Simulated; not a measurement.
# CH4AlFSi: one molecule under many settings, part 2 of 2

Gaussian basis; the settings change from run to run. Earlier steps stand in the parts before.

### Step 7. B2PLYP/6-31G

Options: charge +1, multiplicity 2.

Input file in.yaml:

```yaml
crystal:
  periodic: [false, false, false]
  atoms:
    - {symbol: F, position_ang: [-0.646929, 0.298264, 3.010241]}
    - {symbol: Al, position_ang: [-0.382161, 0.026436, 1.410700]}
    - {symbol: C, position_ang: [0.639678, 0.673699, -0.089077]}
    - {symbol: Si, position_ang: [-0.468073, -0.784149, -0.753025]}
    - {symbol: H, position_ang: [1.665888, 0.300660, 0.051476]}
    - {symbol: H, position_ang: [0.682839, 1.617007, -0.631680]}
    - {symbol: H, position_ang: [-1.593440, -0.278612, -1.587122]}
    - {symbol: H, position_ang: [0.194299, -1.910305, -1.467312]}
basis:
  gaussian: {orbitals: 6-31G}
total_charge: 1
magnetization: {spin_polarized: true, initial_magnetization: 1}
hamiltonian: {xc: {name: B2PLYP}}
```

Command:

```bash
> dft run in.yaml --threads 2 --pin off --events-out ev --progress --plain --max-ram 4352MiB
```

The program printed:

```text
Functional definition: B2PLYP
  name "B2PLYP"
  cite "Grimme, J. Chem. Phys. 124, 034108 (2006) doi:10.1063/1.2148954"
  cite "Becke, Phys. Rev. A 38, 3098 (1988) doi:10.1103/PhysRevA.38.3098"
  cite "Lee, Yang & Parr, Phys. Rev. B 37, 785 (1988) doi:10.1103/PhysRevB.37.785"
  parameter a = 0.53
  parameter c = 0.27
  exchange = (1 - a)*b88_x + a*exact_x
  correlation = (1 - c)*lyp_c + c*(mp2_os + mp2_ss)
611 factors; integrals over basis functions are off by at most 2.2e-4 eV
mean field evaluation 1: about -18257.6141 eV, gradient 5.1e1 eV
mean field evaluation 2: about -18257.6125 eV, gradient 5.1e1 eV
mean field evaluation 4: about -18267.4681 eV, gradient 9.6e0 eV
mean field evaluation 8: about -18267.8871 eV, gradient 4.6e-1 eV
mean field evaluation 16: about -18267.8906 eV, gradient 2.6e-3 eV
mean field evaluation 32: about -18267.8860 eV, gradient 4.0e-1 eV
mean field -18267.89063317 eV, -671.3325983480 hartree, gradient 2.9e-6 eV, S^2 0.756472; 2 other end points of the search recorded, 0 dependent functions left out
12 core orbitals not correlated: weight in the atoms' cores, before any rotation towards them, 1.000 or more for the frozen orbitals, at most 0.000 for the correlated occupied ones
reference -18267.89079585 eV, -671.3326043264 hartree; 11, 10 occupied and 29, 30 virtual orbitals, 611 factors
second order -10.34302384 eV of doubles, -0.00000000 eV of singles
Total energy: -18270.68341229 eV, -671.4352310875 hartree
```

It took 1.2 s on 2 threads of Intel Xeon 6975P-C, shared host.

⟨S²⟩ 0.756.

### Step 8. PBE-QIDH/aug-cc-pVTZ

Set apart from the defaults: high accuracy.

in.yaml, as its differences from that of step 7:

```diff
@@ -12,5 +12,4 @@
 basis:
-  gaussian: {orbitals: 6-31G}
-total_charge: 1
-magnetization: {spin_polarized: true, initial_magnetization: 1}
-hamiltonian: {xc: {name: B2PLYP}}
+  gaussian: {orbitals: aug-cc-pVTZ}
+hamiltonian: {xc: {name: PBE-QIDH}}
+accuracy: high
```

Same command.

The program printed:

```text
Functional definition: PBE-QIDH
  name "PBE-QIDH"
  cite "Brémond, Sancho-García, Pérez-Jiménez & Adamo, J. Chem. Phys. 141, 031101 (2014) doi:10.1063/1.4890314"
  cite "Perdew, Burke & Ernzerhof, Phys. Rev. Lett. 77, 3865 (1996) doi:10.1103/PhysRevLett.77.3865"
  parameter a = 3^(-1/3)
  parameter c = 1/3
  exchange = (1 - a)*pbe_x + a*exact_x
  correlation = (1 - c)*pbe_c + c*(mp2_os + mp2_ss)
4254 factors; integrals over basis functions are off by at most 3.5e-9 eV
mean field evaluation 1: about -18268.1839 eV, gradient 5.3e1 eV
mean field evaluation 2: about -18268.2847 eV, gradient 5.3e1 eV
mean field evaluation 4: about -18274.3277 eV, gradient 2.8e0 eV
mean field evaluation 8: about -18274.3655 eV, gradient 3.7e-1 eV
mean field evaluation 16: about -18274.3661 eV, gradient 2.2e-4 eV
mean field -18274.36608924 eV, -671.5705669694 hartree, gradient 1.8e-8 eV, S^2 0.000000; 0 other end points of the search recorded, 0 dependent functions left out
12 core orbitals not correlated: weight in the atoms' cores, before any rotation towards them, 1.000 or more for the frozen orbitals, at most 0.000 for the correlated occupied ones
reference -18274.36609194 eV, -671.5705670687 hartree; 11, 11 occupied and 261, 261 virtual orbitals, 4254 factors
second order -19.36726076 eV of doubles, -0.00000000 eV of singles
Total energy: -18280.82184553 eV, -671.8078116372 hartree
```

Wall time 26 s (2 threads of Intel Xeon 6975P-C, shared host); peak memory 2.3 GiB.

### Step 9. CAM-B3LYP/def2-TZVPP

Set apart from the defaults: unrestricted orbitals, atoms shaken by 0.15 Å, D3(BJ) dispersion.

Input file in.yaml:

```yaml
crystal:
  periodic: [false, false, false]
  atoms:
    - {symbol: F, position_ang: [-0.377459, 0.059125, 2.954975]}
    - {symbol: Al, position_ang: [-0.600699, 0.129411, 1.632232]}
    - {symbol: C, position_ang: [0.781911, 0.646544, -0.040670]}
    - {symbol: Si, position_ang: [-0.539429, -0.723575, -0.871106]}
    - {symbol: H, position_ang: [1.847423, 0.196343, 0.232780]}
    - {symbol: H, position_ang: [0.599524, 1.878996, -0.928741]}
    - {symbol: H, position_ang: [-1.774127, -0.328925, -1.433556]}
    - {symbol: H, position_ang: [0.267503, -2.082440, -1.407136]}
basis:
  gaussian: {orbitals: def2-TZVPP}
magnetization: {spin_polarized: true, initial_magnetization: 0}
hamiltonian: {xc: {name: CAM-B3LYP}, dispersion: d3bj}
```

Same command.

The program printed:

```text
Functional definition: CAM-B3LYP
  name "CAM-B3LYP"
  cite "Yanai, Tew & Handy, Chem. Phys. Lett. 393, 51 (2004) doi:10.1016/j.cplett.2004.06.011"
  cite "Iikura, Tsuneda, Yanai & Hirao, J. Chem. Phys. 115, 3540 (2001) doi:10.1063/1.1383587"
  cite "Becke, Phys. Rev. A 38, 3098 (1988) doi:10.1103/PhysRevA.38.3098"
  cite "Lee, Yang & Parr, Phys. Rev. B 37, 785 (1988) doi:10.1103/PhysRevB.37.785"
  cite "Vosko, Wilk & Nusair, Can. J. Phys. 58, 1200 (1980) doi:10.1139/p80-159"
  parameter alpha = 0.19
  parameter beta = 0.46
  parameter omega = 0.33/bohr
  parameter ac = 0.81
  # Exact exchange under (alpha + beta erf(omega r))/r, Becke's under what is left of 1/r.
  exchange = (1 - alpha - beta)*b88_x + beta*b88_x_sr(omega) + alpha*exact_x + beta*exact_x_lr(omega)
  correlation = (1 - ac)*vwn5_c + ac*lyp_c
1151 factors; their error is unknown
285 factors; integrals over basis functions are off by at most 2.6e-5 eV
mean field evaluation 1: about -18281.8589 eV, gradient 4.4e1 eV
mean field evaluation 2: about -18274.5898 eV, gradient 5.7e1 eV
mean field evaluation 4: about -18289.3818 eV, gradient 3.1e0 eV
mean field evaluation 8: about -18289.4236 eV, gradient 6.8e-2 eV
mean field evaluation 16: about -18289.4411 eV, gradient 5.6e-4 eV
mean field -18289.44105828 eV, -672.1245618635 hartree, gradient 4.3e-6 eV, S^2 0.000000; 1 other end points of the search recorded, 0 dependent functions left out
reference -18289.44119425 eV, -672.1245668601 hartree; 23, 23 occupied and 179, 179 virtual orbitals, 1151 factors
Total energy: -18289.59483795 eV, -672.1302131621 hartree
```

It took 9 s on 2 threads of Intel Xeon 6975P-C, shared host; peak memory 0.87 GiB.

⟨S²⟩ 0.000.

### Step 10. wB97/aug-pcseg-2

Options: finite nuclei.

Input file in.yaml:

```yaml
crystal:
  periodic: [false, false, false]
  atoms:
    - {symbol: F, position_ang: [-0.646929, 0.298264, 3.010241]}
    - {symbol: Al, position_ang: [-0.382161, 0.026436, 1.410700]}
    - {symbol: C, position_ang: [0.639678, 0.673699, -0.089077]}
    - {symbol: Si, position_ang: [-0.468073, -0.784149, -0.753025]}
    - {symbol: H, position_ang: [1.665888, 0.300660, 0.051476]}
    - {symbol: H, position_ang: [0.682839, 1.617007, -0.631680]}
    - {symbol: H, position_ang: [-1.593440, -0.278612, -1.587122]}
    - {symbol: H, position_ang: [0.194299, -1.910305, -1.467312]}
basis:
  gaussian: {orbitals: aug-pcseg-2, nuclear_model: gaussian}
hamiltonian: {xc: {name: wB97}}
```

The command is unchanged.

The program printed:

```text
Functional definition: wB97
  name "wB97"
  cite "Chai & Head-Gordon, J. Chem. Phys. 128, 084106 (2008) doi:10.1063/1.2834918"
  cite "Becke, J. Chem. Phys. 107, 8554 (1997) doi:10.1063/1.475007"
  parameter omega = 0.4/bohr
  parameter cx1 = 1.13116
  parameter cx2 = -2.74915
  parameter cx3 = 12.0900
  parameter cx4 = -5.71642
  parameter css1 = -2.55352
  parameter css2 = 11.8926
  parameter css3 = -26.9452
  parameter css4 = 17.0927
  parameter cos1 = 3.99051
  parameter cos2 = -17.0066
  parameter cos3 = 1.07292
  parameter cos4 = 8.88211
  # The coefficients of nought are those of the uniform gas.
  exchange = spin_sum(e_x_unif_sr(omega)*poly(b97_u_x, 1, cx1, cx2, cx3, cx4)) + exact_x_lr(omega)
  correlation = spin_sum(e_c_pw_same_spin*poly(b97_u_same, 1, css1, css2, css3, css4))
      + integral(e_c_pw_opposite_spin*poly(b97_u_opposite, 1, cos1, cos2, cos3, cos4))
1289 factors; their error is unknown
683 factors; integrals over basis functions are off by at most 3.6e-5 eV
mean field evaluation 1: about -18288.7404 eV, gradient 5.7e1 eV
mean field evaluation 2: about -18289.7416 eV, gradient 5.7e1 eV
mean field evaluation 4: about -18295.4887 eV, gradient 3.1e0 eV
mean field evaluation 8: about -18295.5164 eV, gradient 1.3e-1 eV
mean field evaluation 16: about -18295.4810 eV, gradient 2.4e-4 eV
mean field -18295.48100726 eV, -672.3465258942 hartree, gradient 6.9e-5 eV, S^2 0.000000; 0 other end points of the search recorded, 0 dependent functions left out
reference -18295.48098610 eV, -672.3465251169 hartree; 23, 23 occupied and 261, 261 virtual orbitals, 1289 factors
Total energy: -18295.48098610 eV, -672.3465251169 hartree
```

It took 7 s on 2 threads of Intel Xeon 6975P-C, shared host; peak memory 0.78 GiB.

### Step 11. All runs side by side

```tsv
level	charge	multiplicity	geometry	functions	energy (eV)	time
wB97X/6-31++G**	0	1	shaken	108	-18291.610	2.5 s
CAM-B3LYP/ANO-RCC-VTZP	1	2	shaken, point charge	184	-18317.271	8 s
revPBE/def2-SVP	0	1	relaxed	84	-18282.168	0.6 s
PBE0-DH/aug-cc-pVTZ	-1	2	relaxed	284	-18284.848	1.9 min
wB97X-V/pcseg-2	0	1	relaxed	184	-18292.810	2.9 s
B2PLYP/6-31G	1	2	relaxed	52	-18270.683	1.2 s
PBE-QIDH/aug-cc-pVTZ	0	1	relaxed	284	-18280.822	26 s
CAM-B3LYP/def2-TZVPP	0	1	shaken	202	-18289.595	9 s
wB97/aug-pcseg-2	0	1	relaxed	284	-18295.481	7 s
```

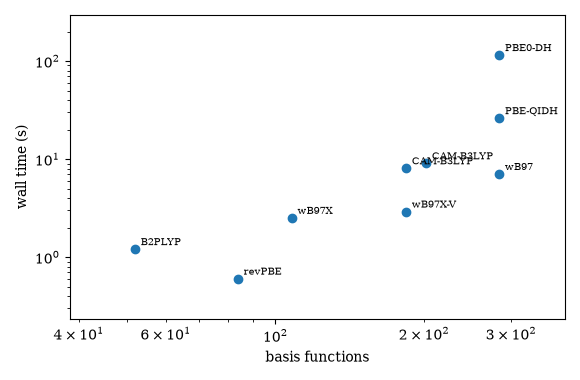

Wall time against the number of basis functions (shared host).

### Step 12. What came out

What follows sums up all 2 parts.

```
                                         quantity                         value
                                             runs                             9
                                         quickest        revPBE/def2-SVP, 0.6 s
                                          slowest  PBE0-DH/aug-cc-pVTZ, 1.9 min
spread of total energies, same state and geometry                       14.7 eV
                  dipole, same state and geometry                0.81 to 0.82 D
```

**Reading.** PBE0-DH/aug-cc-pVTZ took 191 times as long as revPBE/def2-SVP. The jobs differ in tasks and options as well as level. Total energies at one charge and spin differ by 15 eV between levels, so only differences within one level mean anything. At the PBE0-D4/def2-TZVP geometry and in the same state, runs without warnings or point charges leave forces up to 1.19 eV/Å (revPBE/def2-SVP).
